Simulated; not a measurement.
## Preparing SnO2 (P4_2/mnm) as a host crystal

Before any defect goes in: SnO2 (P4_2/mnm) at rest, and how it screens a charge.

Calculated with an electronic-structure code; plane-wave PAW DFT, PBEsol; relaxation of the host's cell and atoms; PAW set soft_1, in the first sound run; inputs show where later runs differ.

## Step 1: Set-up

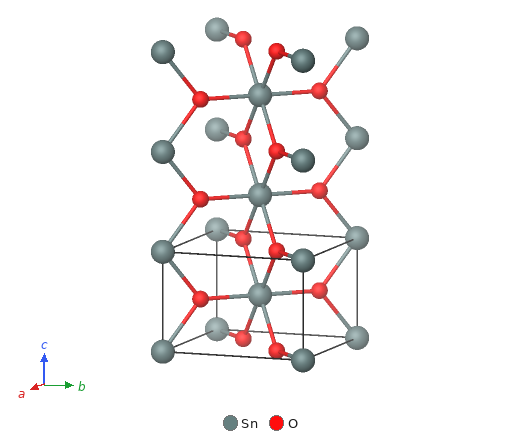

The starting structure, seen slightly off an axis (tin teal, oxygen red). 1×1×3 cells are drawn. Some periodic images of atoms are drawn too.

## Step 2: Host cell relaxation

Lattice and positions are set free, within the symmetry that the program keeps.

File cell/input.yaml:

```yaml
crystal:
  lattice:
    - [4.764818, 0.0, 0.0]
    - [0.0, 4.764818, 0.0]
    - [0.0, 0.0, 3.2074998]
  atoms:
    - { symbol: Sn, position: [0.5, 0.5, 0.5] }
    - { symbol: Sn, position: [0.0, 0.0, 0.0] }
    - { symbol: O, position: [0.1940277, 0.8059723, 0.5] }
    - { symbol: O, position: [0.8059723, 0.1940277, 0.5] }
    - { symbol: O, position: [0.3059723, 0.3059723, 0.0] }
    - { symbol: O, position: [0.6940277, 0.6940277, 0.0] }
basis:
  ecutwfc: 420
  xc_grid: 2
hamiltonian:
  xc: pbesol
  pseudopotentials: { kind: paw, paw: { folder: soft_1 }, xc_functional: pbe }
kpoints:
  mp_grid: { grid: [6, 6, 9] }
scf:
  occupations: { method: fixed }
  max_iter: 100
relax:
  f_tol: 0.005
  max_steps: 60
  cell: {}
output:
  forces: true
  stress: true
checkpoint:
  write: "../cell.run"
  compress: false
  write_wavefunctions: false
  write_every: 100000
```

Launch:

```bash
$ dft run input.yaml --threads 32 --pin off --max-ram 84787MiB --backend cuda --events-out ev --progress --plain --runs-dir out --max-vram 78GiB
```

Numbers of over 12 decimals in the logs are rounded to 6 here.

The program printed:

```text
[... repeated set-up lines and file paths are left out, and long positions are rounded to six places ...]
Engine: dft, aarch64-unknown-linux-gnu
Pseudopotentials: kind: paw
Pseudopotential: Sn, paw, valence charge 14, recommended cutoff 420 eV (normal), soft_1/Sn.paw
Pseudopotential: O, paw, valence charge 6, recommended cutoff 420 eV (normal), soft_1/O.paw
Functional definition: PBEsol
  exchange = pbesol_x
  correlation = pbesol_c
[...]
Crystal: 6 atoms, lattice volume = 72.821 Å³
Basis set: ecut = 420 eV, 1435 PW (Γ), exchange–correlation on 64×64×48 points (8 copies of the dense FFT grid, shifted against one another)
Bands: 32, of which v1, the nominal top of the filled ones, is band 26 counted from 1 (25 counted from 0)
Symmetry: 16 space group operations
Space group: P42/mnm (ITA 136), of the structure as read, at distance tolerance 4.2e-5 Å
k-points: 50 of 324
Non-local potential: Sn, projectors of the file, l = 0: 2, l = 1: 2, l = 2: 2, l = 3: 1
Non-local potential: O, projectors of the file, l = 0: 2, l = 1: 2, l = 2: 1
PAW form: soft (Blöchl's): semilocal exchange-correlation on the pseudo side does not see the compensation charge
PAW frozen core: Sn, regenerated for the run's functional, and the local potential with it (the file was generated under x = pbe(κ = 0.804, μ = 0.219515), c = pbe(β = 0.066725))
PAW frozen core: O, regenerated for the run's functional, and the local potential with it (the file was generated under x = pbe(κ = 0.804, μ = 0.219515), c = pbe(β = 0.066725))
PAW one-centre angular grid: Sn, 590 points (default); XC on 64 Gauss nodes
PAW one-centre angular grid: O, 110 points (default); XC on 64 Gauss nodes
Initial density: superposition of atomic densities (chi_scale 0.1, normalization cell, long waves kept (reshape's long-wave potential 0.00 eV rms))
Initial wavefunctions: pseudopotential atomic-orbital guess
[...]
Functional: x = pbesol(κ = 0.804, μ = 0.123457), c = pbesol(β = 0.046)
SCF iter   1: F=—  HF=-14143.802544 eV  |Δ(HF+E_count)|=         —  Δρ=6.92e-2  dr2=2.57e0  Hψ=6253
preconditioner: auto → Resta (q_TF=auto, 2.579 Å⁻¹)  ε∞=3.5  [insulator: Δε(μ)=1.325 eV  Ē_g=19.864 eV  n_scr=18 (ndim 8)  ℏωp=31.4 eV  f_vac=0.000  ε∞_Penn≈3.5]
SCF iter   2: F=—  HF=-14143.302944 eV  |Δ(HF+E_count)|=   5.00e-1  Δρ=3.50e-2  dr2=4.57e-1  Hψ=3383
SCF iter   3: F=—  HF=-14143.241614 eV  |Δ(HF+E_count)|=   6.13e-2  Δρ=1.03e-2  dr2=7.14e-2  Hψ=2375
automatic band count: iteration 3 solves 30 bands in place of 32: the levels show a gap, and the empty bands left out lie too high to hold charge; the band table lists the bands solved (type scf.n_extra_bands for more)
SCF iter   4: F=—  HF=-14143.235077 eV  |Δ(HF+E_count)|=   6.54e-3  Δρ=1.92e-3  dr2=2.06e-3  Hψ=2158
[...]
SCF iter   8: F=-14143.236967 eV  HF=-14143.236967 eV  |Δ(HF+E_count)|=   1.22e-7  Δρ=2.34e-6  dr2=3.57e-9  Hψ=5650
SCF 1 converged in 8 iterations: F = -14143.236967 eV  dr2 = 3.57e-9
  greatest PAW one-centre occupation: 0.997 electrons in one spin orbital (limit 2), on the Sn atom at site 0 (counted from 0), in its partial waves of l = 2
relax step   1: F+E_penalty+E_count = -14143.23696716 eV  Δ(F+E_penalty+E_count) = +0.000e0 eV  max|allowed force component| = 2.593e-2 eV/Å  Δτ_max = 0.0000 Å  P = +0.508 GPa  Ω = 72.821 Å³  (8 SCF iters, dr2 threshold 1.00e-7 eV, accepted)
[... the SCF cycles and remarks between the steps are left out from here to the last step ...]
relax step   2: F+E_penalty+E_count = -14143.23694322 eV  Δ(F+E_penalty+E_count) = +2.394e-5 eV  max|allowed force component| = 5.616e-3 eV/Å  Δτ_max = 0.0027 Å  P = +0.022 GPa  Ω = 72.990 Å³  energy of the carried Pulay correction = -4.132e-4 eV  (4 SCF iters, dr2 threshold 6.00e-7 eV, accepted)
relax step   3: F+E_penalty+E_count = -14143.23698640 eV  Δ(F+E_penalty+E_count) = -4.319e-5 eV  max|allowed force component| = 4.621e-3 eV/Å  Δτ_max = 0.0008 Å  P = -0.002 GPa  Ω = 73.008 Å³  energy of the carried Pulay correction = -4.569e-4 eV  (3 SCF iters, dr2 threshold 9.94e-8 eV, accepted)
relax step   4: F+E_penalty+E_count = -14143.23698161 eV  Δ(F+E_penalty+E_count) = +4.791e-6 eV  max|allowed force component| = 2.709e-3 eV/Å  Δτ_max = 0.0001 Å  P = -0.003 GPa  Ω = 73.013 Å³  energy of the carried Pulay correction = -4.695e-4 eV  (3 SCF iters, dr2 threshold 1.13e-8 eV, accepted)
[...]
iter 1 solved again at ethr=2.30e-8 eV; its pass at ethr=3.10e-3 eV (dr2=1.20e-5 eV) is discarded
SCF iter   1: F=—  HF=-14143.237307 eV  |Δ(HF+E_count)|=         —  Δρ=3.16e-5  dr2=4.72e-8  Hψ=11182
[...]
SCF iter   2: F=—  HF=-14143.237446 eV  |Δ(HF+E_count)|=   1.40e-4  Δρ=1.56e-5  dr2=1.09e-8  Hψ=2932
SCF iter   3: F=—  HF=-14143.237447 eV  |Δ(HF+E_count)|=   7.71e-7  Δρ=3.50e-6  dr2=7.31e-10  Hψ=1996
SCF iter   4: F=-14143.237447 eV  HF=-14143.237447 eV  |Δ(HF+E_count)|=   3.44e-8  Δρ=2.71e-7  dr2=2.52e-11  Hψ=10097
SCF 5 converged in 4 iterations: F = -14143.237447 eV  dr2 = 2.52e-11
relax step   5: F+E_penalty+E_count = -14143.23744719 eV  Δ(F+E_penalty+E_count) = -4.656e-4 eV  max|allowed force component| = 2.716e-3 eV/Å  Δτ_max = 0.0000 Å  P = +0.011 GPa  Ω = 73.013 Å³  stress off target by 3.40e-2 GPa  SCF on the basis re-selected at this cell (its energy is not comparable with the rows above)  (4 SCF iters)
basis re-selected at this cell: Δ(F+E_penalty+E_count) = -4.656e-4 eV, ΔP = +0.013 GPa vs the last step (what re-selecting the basis moved, of the pressure what is left beyond the Pulay correction that the steps carried, after the strain that the cell walked [...]
SCF converged after 4 iterations
Free energy (F): -14143.237447 eV
Harris-Foulkes:  -14143.237447 eV  (|F-HF|=1.07e-10)
Internal energy: -14143.237447 eV  (E = F + TS)
E sigma→0 (E₀):  -14143.237447 eV
Fermi energy:    9.130906 eV
--- Per-component energies (eV) ---
  E_band       = -133.811509
  E_kinetic    = 1015.120365
  E_local      = -3198.456364  (includes V_loc(G=0)·N_el)
  E_nonlocal   = 505.972971
  E_hartree    = 1449.202269
  E_xc         = -530.120326
  E_vxc        = -521.862761  (∫ρ·V_xc dr)
  E_paw        = -9229.311581  (= ΣΔE_a)
  E_vpaw       = -832.994282  (= ΣTr[D̂ρ^β])
  E_aug_tail   = 0.003906  (compensation charges beyond the density's cutoff)
  E_ewald      = -4156.359518
  E_core_change = 0.710831  (= ΣΔE_core)
  E_smearing   = -0.000000  (= −TS)
  E_closure    = -0.000000  (closes the sum)
  Σ components = -14143.237447   (vs F -14143.237447, Δ=0.00e0)
--- Forces (eV/Å), atoms counted from 1 ---
  atom   1  Sn     0.00000000     0.00000000     0.00000000
  atom   2  Sn     0.00000000     0.00000000     0.00000000
  atom   3  O     -0.00271553     0.00271553     0.00000000
  atom   4  O      0.00271553    -0.00271553     0.00000000
  atom   5  O      0.00271553     0.00271553     0.00000000
  atom   6  O     -0.00271553    -0.00271553     0.00000000
  max |Σ_I F_I| component: 1.73e-18 eV/Å
--- Stress (GPa, compression-positive) ---
        0.033016       0.000000       0.000000
        0.000000       0.033016       0.000000
        0.000000       0.000000      -0.034006
  P = ⅓ Tr σ = 0.0107 GPa (0.107 kbar)
--- Band table (eV; the first three rows and the last of 50) ---
  k-point 0: bands = ["-11.8868", "-11.1467", "-10.8980", "-10.8743", "-10.8743", "-10.7984", "-10.7537", "-10.6698", "-10.6413", [... rest cut ...]
  k-point 1: bands = ["-11.8302", "-11.0793", "-10.9864", "-10.9864", "-10.8765", "-10.8087", "-10.7490", "-10.6702", "-10.6574", [... rest cut ...]
--- Relaxed structure (4 steps of the walk, 4 accepted, 1 SCFs on fresh bases) ---
  F+E_penalty+E_count = -14143.23744719 eV   max|allowed force component| = 2.716e-3 eV/Å   (the final SCF, on the basis selected at the relaxed cell)
  cell:  # Å, volume = 73.0131 Å³
    - [4.767812, 0, 0.0]
    - [0, 4.767812, 0.0]
    - [0.0, 0.0, 3.211903]
  atoms:
    - { symbol: Sn, position: [0.500000, 0.500000, 0.500000] }
    - { symbol: Sn, position: [0, 0, 0.0] }
    - { symbol: O, position: [0.193728, 0.806272, 0.500000] }
    - { symbol: O, position: [0.806272, 0.193728, 0.500000] }
    - { symbol: O, position: [0.306272, 0.306272, 0.0] }
    - { symbol: O, position: [0.693728, 0.693728, 0.0] }
```

It took 2.4 s on 1 × NVIDIA GB200 with 32 threads of Arm Neoverse V2, shared host; peak memory 1 GiB.

Step by step:

| step | energy less that of the first step (eV) | largest force component (eV/Å) | pressure (GPa) | volume (Å³) |
| --- | --- | --- | --- | --- |
| 1 | 0.0000 | 0.0259 | 0.51 | 72.82 |
| 2 | 0.0000 | 0.0056 | 0.02 | 72.99 |
| 3 | 0.0000 | 0.0046 | 0.00 | 73.01 |
| 4 | 0.0000 | 0.0027 | 0.00 | 73.01 |
| 5* | -0.0005 | 0.0027 | 0.01 | 73.01 |

Relaxation steps marked * repeat the geometry before them on a plane-wave basis chosen anew for their cell, so energy and pressure can jump there.

The run keeps the 16 symmetry operations that it works with, so distortions that break them were not tested.

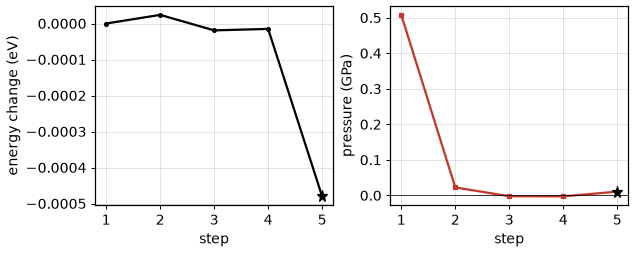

Energy and pressure along the relaxation. Stars mark steps on a basis chosen anew.

| conventional cell, symmetrised | before | after | change |
| --- | --- | --- | --- |
| a (Å) | 4.765 | 4.768 | +0.1 % |
| b (Å) | 4.765 | 4.768 | +0.1 % |
| c (Å) | 3.207 | 3.212 | +0.1 % |
| volume (Å³/atom) | 12.14 | 12.17 | +0.3 % |

The relaxed structure:

```xyz
6
Lattice="4.7678 0.0000 0.0000 0.0000 4.7678 0.0000 0.0000 0.0000 3.2119" Properties=species:S:1:pos:R:3 pbc="T T T"
Sn    2.3839    2.3839    1.6060
Sn    0.0000    0.0000    0.0000
O     0.9237    3.8441    1.6060
O     3.8441    0.9237    1.6060
O     1.4602    1.4602    0.0000
O     3.3076    3.3076    0.0000
```

Numbers from this step:

```
pressure : 0.01068 GPa
```

The cell grew by 0.3 % in volume.

## Step 3: Dielectric tensors of the host

The response to a uniform electric field gives the electronic dielectric tensor.

This step: plane-wave PAW DFPT, PBEsol; dielectric tensors, Born charges and zone-centre modes of the host; PAW set soft_1.

File eps/input.yaml:

```yaml
crystal:
  lattice:
    - [4.7678118222, 0.0, 0.0]
    - [0.0, 4.7678118222, 0.0]
    - [0.0, 0.0, 3.2119026566]
  atoms:
    - { symbol: Sn, position: [0.5, 0.5, 0.5] }
    - { symbol: Sn, position: [0.0, 0.0, 0.0] }
    - { symbol: O, position: [0.193727843, 0.806272157, 0.5] }
    - { symbol: O, position: [0.806272157, 0.193727843, 0.5] }
    - { symbol: O, position: [0.306272157, 0.306272157, 0.0] }
    - { symbol: O, position: [0.693727843, 0.693727843, 0.0] }
basis:
  ecutwfc: 420
hamiltonian:
  xc: pbesol
  pseudopotentials: { kind: paw, paw: { folder: soft_1 }, xc_functional: pbe }
kpoints:
  mp_grid: { grid: [5, 5, 7] }
scf:
  occupations: { method: fixed }
  max_iter: 100
phonons:
  method: dfpt
  dielectric: true
  rigid_motions: translations
```

The program printed:

```text
[...]
Crystal: 6 atoms, lattice volume = 73.013 Å³
Basis set: ecut = 420 eV, 1435 PW (Γ), exchange–correlation on 64×64×48 points (8 copies of the dense FFT grid, shifted against one another)
Bands: 32, of which v1, the nominal top of the filled ones, is band 26 counted from 1 (25 counted from 0)
Symmetry: 16 space group operations
k-points: 88 of 175 (irreducible under 1 space group operation, time reversal used)
[...]
SCF iter   1: F=—  HF=-14143.798405 eV  |Δ(HF+E_count)|=         —  Δρ=6.90e-2  dr2=2.55e0  Hψ=10900
[...]
SCF iter   2: F=—  HF=-14143.303003 eV  |Δ(HF+E_count)|=   4.95e-1  Δρ=3.49e-2  dr2=4.57e-1  Hψ=5946
[...]
SCF iter  10: F=-14143.237194 eV  HF=-14143.237194 eV  |Δ(HF+E_count)|=  9.46e-11  Δρ=7.13e-8  dr2=1.97e-12  Hψ=19266
SCF 1 converged in 10 iterations: F = -14143.237194 eV  dr2 = 1.97e-12
[...]
the response reads at least the filled bands of the reference SCF and the lowest empty band at each k-point, and that SCF's band table does not vouch for those bands. The notice of the band table in this run's record says why
[...]
NSCF: frozen V_eff on 1 k-points
[...]
NSCF: frozen V_eff on 24 k-points, pencils in batches of 32, up to order 128
[...]
DFPT response loops at q = (0, 0, 0) (fractional): preconditioner auto → Resta (q_TF=auto, 2.578 Å⁻¹)  ε∞=8.1 (no band partly filled); β = 1.00, the filter's whole step (`scf.mixing.beta` (0.50) is not read by the response loops at its default; [...]
[...]
DFPT response loops at Γ: preconditioner auto → Resta (q_TF=auto, 2.578 Å⁻¹)  ε∞=8.1 (no band partly filled); β = 1.00, the filter's whole step (`scf.mixing.beta` (0.50) is not read by the response loops at its default; [...]
── the response to a field inside a basis, on 8×8×12 k-points: an SCF that follows is theirs, and a resumed run solves both again ──
[...]
Bands: 27, of which v1, the nominal top of the filled ones, is band 26 counted from 1 (25 counted from 0)
k-points: 60 of 768
[...]
Eigensolver: Dense (60 Hₖ)
[...]
SCF 1 converged in 4 iterations: F = -14143.141844 eV  dr2 = 6.75e-8
[...]
SCF converged after 10 iterations
[...]
--- Phonons (Γ-DFPT): 4 representative perturbations + reference (Σ response iterations 21) ---
  k mesh reduced under 1 symmetry operation, with k and −k counted as one. Each operation leaves every solved perturbation unchanged. A smaller set is not considered because the run solves the response to a homogeneous field
  ASR residual: 2.762e-5 → 0.000e0 eV/Å²; symmetrization residual: 2.592e-10 eV/Å²
  ASR residual per site (eV/Å²): 1.56e-5 1.56e-5 2.76e-5 2.76e-5 2.76e-5 2.76e-5
  Γ frequencies (cm⁻¹): 0.00 0.00 0.00 103.68 143.31 219.69 219.69 271.47 271.47 341.94 447.68 453.43 453.43 545.01 575.67 575.67 607.03 732.51
  ε∞ (high-frequency dielectric tensor):
        4.598334     0.000000     0.000000
        0.000000     4.598334     0.000000
        0.000000     0.000000     4.907023
  ε⁰ (static dielectric tensor: ions relaxed, cell fixed):
       13.480646    -0.000000     0.000000
       -0.000000    13.480646     0.000000
        0.000000     0.000000    10.415323
  ε⁰ − ε∞ (ionic part):
        8.882312    -0.000000     0.000000
       -0.000000     8.882312     0.000000
        0.000000     0.000000     5.508300
  softest optical mode at Γ: 103.68 cm⁻¹; the repairs (sum rule, projections) moved no ω² at Γ by more than (0.73 cm⁻¹)²
  Born effective charges Z* (e; rows j = field, columns β = displacement):
    site 0:
         4.13426   -0.49167    0.00000
        -0.49167    4.13426    0.00000
         0.00000    0.00000    4.54350
    site 1:
         4.13426    0.49167    0.00000
         0.49167    4.13426    0.00000
         0.00000    0.00000    4.54350
    site 2:
        -2.06713    0.75985   -0.00000
         0.75985   -2.06713   -0.00000
        -0.00000   -0.00000   -2.27175
    site 3:
        -2.06713    0.75985   -0.00000
         0.75985   -2.06713   -0.00000
        -0.00000   -0.00000   -2.27175
    site 4:
        -2.06713   -0.75985   -0.00000
        -0.75985   -2.06713   -0.00000
        -0.00000   -0.00000   -2.27175
    site 5:
        -2.06713   -0.75985   -0.00000
        -0.75985   -2.06713   -0.00000
        -0.00000   -0.00000   -2.27175
  Z* charge neutrality: 1.131e-2 e pre-enforcement
  solved inside a basis spanned on kpoints, on 8×8×12 k-points, its susceptibility summed on 10×10×14: ε∞ is read to err by 2.6e-2, Z* by 3.2e-2 e (field_mesh: kpoints solves on kpoints); Z* is corrected for what the basis lacks
  optical modes at Γ without the LO–TO term, one row a degenerate level:
      ω (cm⁻¹)  modes    IR ((D/Å)²/amu)
        103.68      1             0.0000
        143.31      1             0.0000
        219.69      2            19.6146
        271.47      2             4.8726
        341.94      1             0.0000
        447.68      1            37.7920
        453.43      2             0.0000
        545.01      1             0.0000
        575.67      2            44.9427
        607.03      1             0.0000
        732.51      1             0.0000
  optical modes at Γ + LO–TO along q̂ = [1.0000, 0.0000, 0.0000]:
      ω (cm⁻¹)  modes    IR ((D/Å)²/amu)
        103.68      1             0.0000
        143.31      1             0.0000
[...]
optical modes at Γ + LO–TO along q̂ = [0.0000, 1.0000, 0.0000]:
      ω (cm⁻¹)  modes    IR ((D/Å)²/amu)
[...]
732.51      1             0.0000
  optical modes at Γ + LO–TO along q̂ = [0.0000, 0.0000, 1.0000]:
      ω (cm⁻¹)  modes    IR ((D/Å)²/amu)
        103.68      1             0.0000
        143.31      1             0.0000
        219.69      2            19.6146
        271.47      2             4.8726
        341.94      1             0.0000
        453.43      2             0.0000
        545.01      1             0.0000
        575.67      2            44.9427
        607.03      1             0.0000
        652.23      1            37.7920
        732.51      1             0.0000
```

Run time: 9.2 s. Hardware: 1 × NVIDIA GB200 with 32 threads; peak memory 1.9 GiB; 88 s of CPU time.

Electronic dielectric tensor:

```
4.60 0.00 0.00
0.00 4.60 0.00
0.00 0.00 4.91
```

Static dielectric tensor:

```
13.48  0.00  0.00
 0.00 13.48  0.00
 0.00  0.00 10.42
```

The principal values of the electronic dielectric tensor are 4.60, 4.60 and 4.91. The principal values of the static dielectric tensor are 10.42, 13.48 and 13.48.

(Continued in part 2 of 2.)

[Logs are printed without paths, hosts, clocks, repeated set-up lines and the standing remarks that a program may print on its own settings, such as how far it seeks lower states.]

[Hosts, paths, dates, database ids (printed as entryN), source tags and the programs' standing remarks are cut or masked in the printed files.]

[Runs of the host that timed out are not shown.]

[For some hosts the program warned that the k-mesh of the response run may be too coarse for force constants and the static dielectric constant; such warnings are not always shown.]

[The program warned that the k-mesh of a response run behind this text may be too coarse: force constants, and the static dielectric constant and all else formed from them, are not shown converged.]
